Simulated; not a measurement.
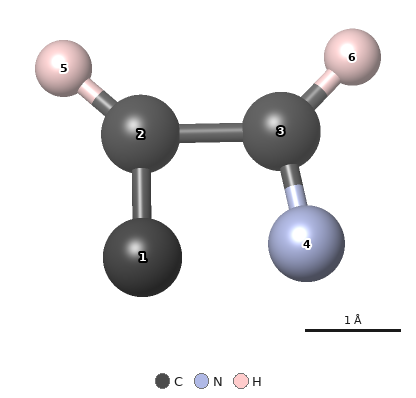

Figure 1. The structure as given in the input (ball-and-stick view, seen at a tilt; atoms are numbered from 1 in the order of the input). Bond lengths as drawn: C–C 1.36 to 1.48 Å, C–H 1.09 to 1.12 Å and C–N 1.27 Å.

## Run report: C$_{3}$H$_{2}$N (charge −1), single-point calculation

The run: single-point calculation of C$_{3}$H$_{2}$N, charge −1. Method and program: RKS PBE0-D4/def2-TZVPPD.

The geometry comes from this level: PBE0-D4/def2-TZVPD.

## The input
```yaml
crystal:
  periodic: [false, false, false]
  atoms:
    - {symbol: C, position_ang: [-0.666260, -0.233969, -1.239321]}
    - {symbol: C, position_ang: [0.377578, 0.362483, -0.594341]}
    - {symbol: C, position_ang: [-0.085612, -0.182302, 0.699366]}
    - {symbol: N, position_ang: [-1.120653, -0.821215, 0.327722]}
    - {symbol: H, position_ang: [1.201688, 0.985383, -0.942420]}
    - {symbol: H, position_ang: [0.293258, -0.110381, 1.748993]}
basis:
  gaussian: {orbitals: "def2-TZVPPD.json"}
total_charge: -1
hamiltonian: {xc: pbe0, dispersion: d4}
output: {orbitals: {seedname: orbitals}}
```

Hardware: 2 threads of Arm Neoverse V1, 95 GiB of memory available, shared host.

Launched with:
```bash
dft run in.yaml --threads 2 --pin off --events-out ev --progress --plain --max-ram 4352MiB
```

## What the program printed
```
Functional definition: PBE0
  name "PBE0"
  cite "Adamo & Barone, J. Chem. Phys. 110, 6158 (1999) doi:10.1063/1.478522"
  cite "Perdew, Burke & Ernzerhof, Phys. Rev. Lett. 77, 3865 (1996) doi:10.1103/PhysRevLett.77.3865"
  parent pbe
  parameter a = 0.25
  parameter kappa = 0.804
  parameter beta = 0.06672455060314922
  exchange = (1 - a)*pbe_x(kappa = kappa, mu = beta*pi^2/3) + a*exact_x
  correlation = pbe_c(beta = beta)
819 factors; their error is unknown
mean field evaluation 1: about -4622.9345 eV, gradient 2.7e1 eV
mean field evaluation 2: about -4621.7248 eV, gradient 3.5e1 eV
mean field evaluation 4: about -4624.7226 eV, gradient 4.4e0 eV
mean field evaluation 8: about -4624.7665 eV, gradient 5.4e-1 eV
mean field evaluation 16: about -4624.7670 eV, gradient 5.2e-5 eV
mean field -4624.76697694 eV, -169.9570516230 hartree, gradient 5.2e-5 eV, S^2 0.000000; 0 other end points of the search recorded, 0 dependent functions left out
reference -4624.76700720 eV, -169.9570527350 hartree; 14, 14 occupied and 168, 168 virtual orbitals, 819 factors
Total energy: -4624.86984350 eV, -169.9608318993 hartree
```

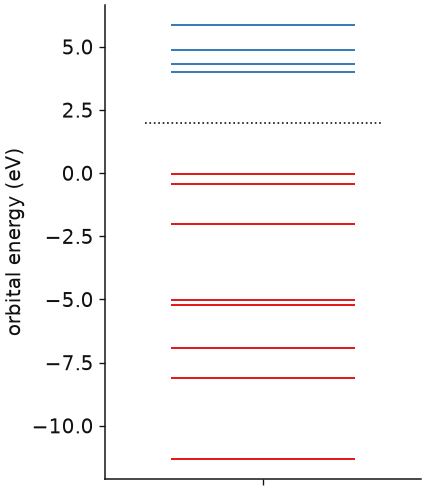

Figure 2. Orbital energies near the frontier; the dotted line parts filled from empty levels, and levels within 0.02 eV of each other stand side by side. Highest filled −0.04 eV, lowest empty 4.01 eV, 4.05 eV apart.

## Summary

| quantity | value |
| --- | --- |
| outcome | converged |
| total energy | −4624.8698 eV |
| mean-field energy | −4624.7670 eV |
| dispersion energy | −0.1028 eV |
| SCF solution under orbital rotations | stable |
| HOMO | −0.04 eV |
| LUMO | 4.01 eV |
| wall time | 2.3 s (CPU time 4.4 s) |
| peak memory | 0.3 GiB |
